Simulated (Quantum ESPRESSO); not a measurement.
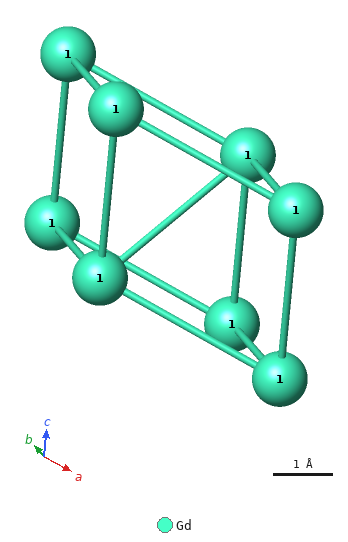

The structure as given in the input (ball-and-stick view of the cell of the calculation, seen slightly off an axis; atoms are numbered from 1 in the order of the input). Near neighbours in the crystal (not all of them lie inside the picture): Gd has 8 Gd at 3.51 Å.

# Gd: hp calculation (part 1 of 2)

Gd (Im-3m, 1 atom in the cell), computed with Kohn-Sham DFT of a periodic cell, PBE, DFT+U, SSSP 1.3 efficiency PBE, spin-polarised (Quantum ESPRESSO 7.5).

The structure derives from an entry of the Crystallography Open Database.

Input:
```
&CONTROL
  calculation = 'scf'
  prefix = 'pwscf'
  outdir = './tmp'
  pseudo_dir = './pseudo'
  tprnfor = .true.
  tstress = .true.
  disk_io = 'low'
/
&SYSTEM
  ibrav = 0
  nat = 1
  ntyp = 1
  ecutwfc = 55
  ecutrho = 440
  nbnd = 18
  occupations = 'smearing'
  smearing = 'mv'
  degauss = 0.00999582
  nspin = 2
  starting_magnetization(1) = 0.3889
/
&ELECTRONS
  conv_thr = 2d-10
  electron_maxstep = 120
  mixing_beta = 0.3
/
ATOMIC_SPECIES
Gd   157.2500 Gd.paw.z_18.atompaw.wentzcovitch.v1.2.upf
CELL_PARAMETERS angstrom
  -2.0250000000    2.0250000000    2.0250000000
   2.0250000000   -2.0250000000    2.0250000000
   2.0250000000    2.0250000000   -2.0250000000
ATOMIC_POSITIONS crystal
Gd     0.0000000000    0.0000000000    0.0000000000
K_POINTS automatic
8 8 8 0 0 0
HUBBARD {atomic}
U Gd-4f 6.0
```

File scf2.in:
```
&CONTROL
  calculation = 'scf'
  prefix = 'pwscf'
  outdir = './tmp'
  pseudo_dir = './pseudo'
  tprnfor = .true.
  tstress = .true.
  disk_io = 'low'
/
&SYSTEM
  ibrav = 0
  nat = 1
  ntyp = 1
  ecutwfc = 55
  ecutrho = 440
  nbnd = 18
  occupations = 'smearing'
  smearing = 'mv'
  degauss = 0.00999582
  nspin = 2
  starting_magnetization(1) = 0.3889
/
&ELECTRONS
  conv_thr = 1d-13
  electron_maxstep = 120
  mixing_beta = 0.3
  startingpot = 'file'
  startingwfc = 'file'
/
ATOMIC_SPECIES
Gd   157.2500 Gd.paw.z_18.atompaw.wentzcovitch.v1.2.upf
CELL_PARAMETERS angstrom
  -2.0250000000    2.0250000000    2.0250000000
   2.0250000000   -2.0250000000    2.0250000000
   2.0250000000    2.0250000000   -2.0250000000
ATOMIC_POSITIONS crystal
Gd     0.0000000000    0.0000000000    0.0000000000
K_POINTS automatic
8 8 8 0 0 0
HUBBARD {atomic}
U Gd-4f 6.0
```

File hp.in:
```
&INPUTHP
  prefix = 'pwscf'
  outdir = './tmp'
  nq1 = 1
  nq2 = 1
  nq3 = 1
  conv_thr_chi = 1d-06
  niter_max = 80
  iverbosity = 1
  alpha_mix(1) = 0.15
/
```

Launch command:
```bash
OMP_NUM_THREADS=1 pw.x -in pw.in > pw.out
OMP_NUM_THREADS=1 pw.x -in scf2.in > scf2.out
OMP_NUM_THREADS=1 hp.x -in hp.in > hp.out
```

What the program printed:
```
This program is part of the open-source Quantum ESPRESSO suite
     for quantum simulation of materials; please cite
         "P. Giannozzi et al., J. Phys.:Condens. Matter 21 395502 (2009);
         "P. Giannozzi et al., J. Phys.:Condens. Matter 29 465901 (2017);
         "P. Giannozzi et al., J. Chem. Phys. 152 154105 (2020);
          URL
     in publications or presentations arising from this work. More details at

     file Gd.paw.z_18.atompaw.wentzcovitch.v1.2.upf: wavefunction(s)  6S 0P 5D 0D 4F 0F renormalized
     Message from routine setup:
     using ibrav=0 with symmetry is DISCOURAGED, use correct ibrav instead

     G-vector sticks info
     --------------------
     sticks:   dense  smooth     PW     G-vecs:    dense   smooth      PW
     Sum        1457     727    261                34905    12479    2587

     Using Slab Decomposition

     bravais-lattice index     =            0
     lattice parameter (alat)  =       6.6280  a.u.
     unit-cell volume          =     224.1464 (a.u.)^3
     number of atoms/cell      =            1
     number of atomic types    =            1
     number of electrons       =        18.00
     number of Kohn-Sham states=           18
     kinetic-energy cutoff     =      55.0000  Ry
     charge density cutoff     =     440.0000  Ry
     scf convergence threshold =      2.0E-10
     mixing beta               =       0.3000
     number of iterations used =            8  plain     mixing
     Exchange-correlation= SLA PW PBX PBC
                           (   1   4   3   4   0   0   0)
     Hubbard projectors: atomic
     Hubbard parameters of DFT+U (Dudarev formulation) in eV:
     U(Gd-4f) =  6.0000

     Internal variables: lda_plus_u =T, lda_plus_u_kind = 0

     Internal variables: orbital_resolved =F, hub_pot_fix =F, apply_U = F

     celldm(1)=   6.628031  celldm(2)=   0.000000  celldm(3)=   0.000000
     celldm(4)=   0.000000  celldm(5)=   0.000000  celldm(6)=   0.000000

     crystal axes: (cart. coord. in units of alat)
               a(1) = (  -0.577350   0.577350   0.577350 )
               a(2) = (   0.577350  -0.577350   0.577350 )
               a(3) = (   0.577350   0.577350  -0.577350 )

     reciprocal axes: (cart. coord. in units 2 pi/alat)
               b(1) = ( -0.000000  0.866025  0.866025 )
               b(2) = (  0.866025 -0.000000  0.866025 )
               b(3) = (  0.866025  0.866025  0.000000 )

     PseudoPot. # 1 for Gd read from file:
     Gd.paw.z_18.atompaw.wentzcovitch.v1.2.upf
     Pseudo is Projector augmented-wave + core cor, Zval = 18.0
     Generated using ATOMPAW code
     Shape of augmentation charge: BESSEL
     Using radial grid of 1110 points,  8 beta functions with:
                l(1) =   0
                l(2) =   0
                l(3) =   1
                l(4) =   1
                l(5) =   2
                l(6) =   2
                l(7) =   3
                l(8) =   3
     Q(r) pseudized with 0 coefficients

     atomic species   valence    mass     pseudopotential
     Gd               18.00   157.25000     Gd( 1.00)

     Starting magnetic structure
     atomic species   magnetization
     Gd              0.389

     48 Sym. Ops., with inversion, found

   Cartesian axes

     site n.     atom                  positions (alat units)
         1        Gd     tau(   1) = (   0.0000000   0.0000000   0.0000000  )

     number of k points=    29  Marzari-Vanderbilt smearing, width (Ry)=  0.0100
                       cart. coord. in units 2pi/alat
        k(    1) = (   0.0000000   0.0000000   0.0000000), wk =   0.0019531
        k(    2) = (   0.1082532   0.1082532   0.0000000), wk =   0.0234375
        k(    3) = (   0.2165064   0.2165064   0.0000000), wk =   0.0234375
        k(    4) = (   0.3247595   0.3247595   0.0000000), wk =   0.0234375
        k(    5) = (  -0.4330127  -0.4330127   0.0000000), wk =   0.0117188
        k(    6) = (   0.2165064   0.1082532   0.1082532), wk =   0.0468750
        k(    7) = (   0.3247595   0.2165064   0.1082532), wk =   0.0937500
        k(    8) = (   0.4330127   0.3247595   0.1082532), wk =   0.0937500
        k(    9) = (   0.4330127   0.2165064   0.2165064), wk =   0.0468750
        k(   10) = (   0.5412659   0.3247595   0.2165064), wk =   0.0468750
        k(   11) = (   0.2165064   0.2165064   0.2165064), wk =   0.0156250
        k(   12) = (   0.3247595   0.3247595   0.2165064), wk =   0.0468750
        k(   13) = (   0.4330127   0.4330127   0.2165064), wk =   0.0234375
        k(   14) = (   0.0000000   0.0000000   0.2165064), wk =   0.0117188
        k(   15) = (   0.4330127   0.3247595   0.3247595), wk =   0.0468750
        k(   16) = (   0.0000000  -0.1082532   0.3247595), wk =   0.0468750
        k(   17) = (  -0.0000000  -0.2165064   0.4330127), wk =   0.0468750
        k(   18) = (   0.1082532  -0.1082532   0.4330127), wk =   0.0468750
        k(   19) = (  -0.8660254  -0.3247595  -0.3247595), wk =   0.0234375
        k(   20) = (  -0.7577722  -0.2165064  -0.3247595), wk =   0.0937500
        k(   21) = (  -0.6495191  -0.2165064  -0.2165064), wk =   0.0156250
        k(   22) = (   0.4330127   0.4330127   0.4330127), wk =   0.0039062
        k(   23) = (   0.0000000   0.0000000   0.4330127), wk =   0.0117188
        k(   24) = (  -0.0000000  -0.1082532   0.5412659), wk =   0.0468750
        k(   25) = (  -0.8660254  -0.2165064  -0.2165064), wk =   0.0234375
        k(   26) = (  -0.7577722  -0.1082532  -0.2165064), wk =   0.0468750
        k(   27) = (  -0.0000000  -0.0000000   0.6495191), wk =   0.0117188
        k(   28) = (  -0.8660254  -0.1082532  -0.1082532), wk =   0.0234375
        k(   29) = (  -0.8660254  -0.8660254  -0.8660254), wk =   0.0019531

     Dense  grid:    34905 G-vectors     FFT dimensions: (  45,  45,  45)

     Smooth grid:    12479 G-vectors     FFT dimensions: (  32,  32,  32)

     Generating pointlists ...
     new r_m :   0.4125 (alat units)  2.7341 (a.u.) for type    1

     Initial potential from superposition of free atoms

     starting charge      17.9948, renormalised to      18.0000

     STARTING HUBBARD OCCUPATIONS:

     =================== HUBBARD OCCUPATIONS ===================
     ------------------------ ATOM    1 ------------------------
     Tr[ns(  1)] (up, down, total) =   7.00000  0.00000  7.00000
     Atomic magnetic moment for atom   1 =   7.00000
     SPIN  1
     eigenvalues:
       1.000  1.000  1.000  1.000  1.000  1.000  1.000
     eigenvectors (columns):
       1.000  0.000  0.000  0.000  0.000  0.000  0.000
       0.000  1.000  0.000  0.000  0.000  0.000  0.000
       0.000  0.000  1.000  0.000  0.000  0.000  0.000
       0.000  0.000  0.000  1.000  0.000  0.000  0.000
       0.000  0.000  0.000  0.000  1.000  0.000  0.000
       0.000  0.000  0.000  0.000  0.000  1.000  0.000
       0.000  0.000  0.000  0.000  0.000  0.000  1.000
     occupation matrix ns (before diag.):
       1.000  0.000  0.000  0.000  0.000  0.000  0.000
       0.000  1.000  0.000  0.000  0.000  0.000  0.000
       0.000  0.000  1.000  0.000  0.000  0.000  0.000
       0.000  0.000  0.000  1.000  0.000  0.000  0.000
       0.000  0.000  0.000  0.000  1.000  0.000  0.000
       0.000  0.000  0.000  0.000  0.000  1.000  0.000
       0.000  0.000  0.000  0.000  0.000  0.000  1.000
     SPIN  2
     eigenvalues:
       0.000  0.000  0.000  0.000  0.000  0.000  0.000
     eigenvectors (columns):
       1.000  0.000  0.000  0.000  0.000  0.000  0.000
       0.000  1.000  0.000  0.000  0.000  0.000  0.000
       0.000  0.000  1.000  0.000  0.000  0.000  0.000
       0.000  0.000  0.000  1.000  0.000  0.000  0.000
       0.000  0.000  0.000  0.000  1.000  0.000  0.000
       0.000  0.000  0.000  0.000  0.000  1.000  0.000
       0.000  0.000  0.000  0.000  0.000  0.000  1.000
     occupation matrix ns (before diag.):
       0.000  0.000  0.000  0.000  0.000  0.000  0.000
       0.000  0.000  0.000  0.000  0.000  0.000  0.000
       0.000  0.000  0.000  0.000  0.000  0.000  0.000
       0.000  0.000  0.000  0.000  0.000  0.000  0.000
       0.000  0.000  0.000  0.000  0.000  0.000  0.000
       0.000  0.000  0.000  0.000  0.000  0.000  0.000
       0.000  0.000  0.000  0.000  0.000  0.000  0.000

     Number of occupied Hubbard levels =    7.0000

     Atomic wfc used for Hubbard projectors are NOT orthogonalized

     Starting wfcs are   32 randomized atomic wfcs

     Self-consistent Calculation

     iteration #  1     ecut=    55.00 Ry     beta= 0.30
     Davidson diagonalization with overlap
     ethr =  1.00E-02,  avg # of iterations =  5.3

     =================== HUBBARD OCCUPATIONS ===================
     ------------------------ ATOM    1 ------------------------
     Tr[ns(  1)] (up, down, total) =   7.00175  0.00420  7.00595
     Atomic magnetic moment for atom   1 =   6.99755
     SPIN  1
     eigenvalues:
       1.000  1.000  1.000  1.000  1.000  1.000  1.000
     eigenvectors (columns):
      -0.000  0.004  0.997  0.083 -0.000  0.000  0.000
       0.000 -0.559  0.023 -0.249 -0.402  0.469  0.494
      -0.000 -0.250 -0.045  0.557  0.037 -0.558  0.559
      -0.000  0.000 -0.000 -0.000 -0.860 -0.389 -0.331
      -1.000 -0.000 -0.000 -0.000  0.000  0.000 -0.000
      -0.000  0.722 -0.029  0.321 -0.312  0.363  0.382
      -0.000 -0.322 -0.058  0.720 -0.028  0.432 -0.433
     occupation matrix ns (before diag.):
       1.000  0.000  0.000  0.000 -0.000  0.000  0.000
       0.000  1.000 -0.000 -0.000  0.000  0.000 -0.000
       0.000 -0.000  1.000  0.000 -0.000  0.000 -0.000
       0.000 -0.000  0.000  1.000 -0.000 -0.000  0.000
      -0.000  0.000 -0.000 -0.000  1.000 -0.000 -0.000
       0.000  0.000  0.000 -0.000 -0.000  1.000  0.000
       0.000 -0.000 -0.000  0.000 -0.000  0.000  1.000
     SPIN  2
     eigenvalues:
       0.000  0.000  0.000  0.001  0.001  0.001  0.001
     eigenvectors (columns):
      -0.000  0.000 -0.000  0.086 -0.996  0.018 -0.000
       0.637  0.387 -0.263  0.554  0.043 -0.257 -0.000
      -0.432  0.657 -0.081  0.255  0.032  0.556  0.000
       0.226  0.264  0.938  0.000 -0.000  0.000  0.000
      -0.000  0.000  0.000 -0.000  0.000  0.000 -1.000
       0.494  0.300 -0.204 -0.716 -0.056  0.331  0.000
       0.335 -0.509  0.063  0.329  0.041  0.718  0.000
     occupation matrix ns (before diag.):
       0.001  0.000 -0.000  0.000  0.000  0.000  0.000
       0.000  0.001 -0.000  0.000  0.000 -0.000 -0.000
      -0.000 -0.000  0.001  0.000 -0.000  0.000  0.000
       0.000  0.000  0.000  0.000 -0.000 -0.000  0.000
       0.000  0.000 -0.000 -0.000  0.001 -0.000 -0.000
       0.000 -0.000  0.000 -0.000 -0.000  0.001  0.000
       0.000 -0.000  0.000  0.000 -0.000  0.000  0.001

     Number of occupied Hubbard levels =    7.0060

     total energy              =    -683.86398726 Ry
     estimated scf accuracy    <       0.24366744 Ry

     total magnetization       =     8.40 Bohr mag/cell
     absolute magnetization    =     8.40 Bohr mag/cell

     iteration #  2     ecut=    55.00 Ry     beta= 0.30
     Davidson diagonalization with overlap
     ethr =  1.35E-03,  avg # of iterations =  1.4

     total energy              =    -683.98060895 Ry
     estimated scf accuracy    <       0.12491530 Ry

     total magnetization       =     8.31 Bohr mag/cell
     absolute magnetization    =     8.31 Bohr mag/cell

     iteration #  3     ecut=    55.00 Ry     beta= 0.30
     Davidson diagonalization with overlap
     ethr =  6.94E-04,  avg # of iterations =  1.7

     total energy              =    -683.98780203 Ry
     estimated scf accuracy    <       0.00056812 Ry

     total magnetization       =     8.01 Bohr mag/cell
     absolute magnetization    =     8.01 Bohr mag/cell

     iteration #  4     ecut=    55.00 Ry     beta= 0.30
     Davidson diagonalization with overlap
     ethr =  3.16E-06,  avg # of iterations =  6.2

     total energy              =    -683.98871902 Ry
     estimated scf accuracy    <       0.00021373 Ry

     total magnetization       =     7.95 Bohr mag/cell
     absolute magnetization    =     7.95 Bohr mag/cell

     iteration #  5     ecut=    55.00 Ry     beta= 0.30
     Davidson diagonalization with overlap
     ethr =  1.19E-06,  avg # of iterations =  1.5

     total energy              =    -683.98910268 Ry
     estimated scf accuracy    <       0.00010990 Ry

     total magnetization       =     7.94 Bohr mag/cell
     absolute magnetization    =     7.94 Bohr mag/cell

     iteration #  6     ecut=    55.00 Ry     beta= 0.30
     Davidson diagonalization with overlap
     ethr =  6.11E-07,  avg # of iterations =  2.0

     total energy              =    -683.98910037 Ry
     estimated scf accuracy    <       0.00000585 Ry

     total magnetization       =     7.95 Bohr mag/cell
     absolute magnetization    =     7.95 Bohr mag/cell

     iteration #  7     ecut=    55.00 Ry     beta= 0.30
     Davidson diagonalization with overlap
     ethr =  3.25E-08,  avg # of iterations =  1.8

     total energy              =    -683.98910134 Ry
     estimated scf accuracy    <       0.00000201 Ry

     total magnetization       =     7.95 Bohr mag/cell
     absolute magnetization    =     7.95 Bohr mag/cell

     iteration #  8     ecut=    55.00 Ry     beta= 0.30
     Davidson diagonalization with overlap
     ethr =  1.12E-08,  avg # of iterations =  2.3

     total energy              =    -683.98910235 Ry
     estimated scf accuracy    <       0.00000084 Ry

     total magnetization       =     7.95 Bohr mag/cell
     absolute magnetization    =     7.95 Bohr mag/cell

     iteration #  9     ecut=    55.00 Ry     beta= 0.30
     Davidson diagonalization with overlap
     ethr =  4.69E-09,  avg # of iterations =  1.3

     total energy              =    -683.98910266 Ry
     estimated scf accuracy    <       0.00000025 Ry

     total magnetization       =     7.95 Bohr mag/cell
     absolute magnetization    =     7.95 Bohr mag/cell

     iteration # 10     ecut=    55.00 Ry     beta= 0.30
     Davidson diagonalization with overlap
     ethr =  1.40E-09,  avg # of iterations =  2.1

     total energy              =    -683.98910275 Ry
     estimated scf accuracy    <          8.1E-09 Ry

     total magnetization       =     7.95 Bohr mag/cell
     absolute magnetization    =     7.95 Bohr mag/cell

     iteration # 11     ecut=    55.00 Ry     beta= 0.30
     Davidson diagonalization with overlap
     ethr =  4.51E-11,  avg # of iterations =  3.7

     total energy              =    -683.98910277 Ry
     estimated scf accuracy    <          6.5E-09 Ry

     total magnetization       =     7.95 Bohr mag/cell
     absolute magnetization    =     7.95 Bohr mag/cell

     iteration # 12     ecut=    55.00 Ry     beta= 0.30
     Davidson diagonalization with overlap
     ethr =  3.63E-11,  avg # of iterations =  2.3

     total energy              =    -683.98910277 Ry
     estimated scf accuracy    <          4.3E-10 Ry

     total magnetization       =     7.95 Bohr mag/cell
     absolute magnetization    =     7.95 Bohr mag/cell

     iteration # 13     ecut=    55.00 Ry     beta= 0.30
     Davidson diagonalization with overlap
     ethr =  2.37E-12,  avg # of iterations =  2.7

     total energy              =    -683.98910277 Ry
     estimated scf accuracy    <          2.1E-10 Ry

     total magnetization       =     7.95 Bohr mag/cell
     absolute magnetization    =     7.95 Bohr mag/cell

     iteration # 14     ecut=    55.00 Ry     beta= 0.30
     Davidson diagonalization with overlap
     ethr =  1.17E-12,  avg # of iterations =  2.1

     Magnetic moment per site  (integrated on atomic sphere of radius R)
     atom   1 (R=0.412)  charge= 16.3896  magn=  7.5589

     End of self-consistent calculation
```

The Quantum ESPRESSO run behind this took 2.5 min of wall time on one thread of Arm Neoverse V1. The host was shared with other jobs.
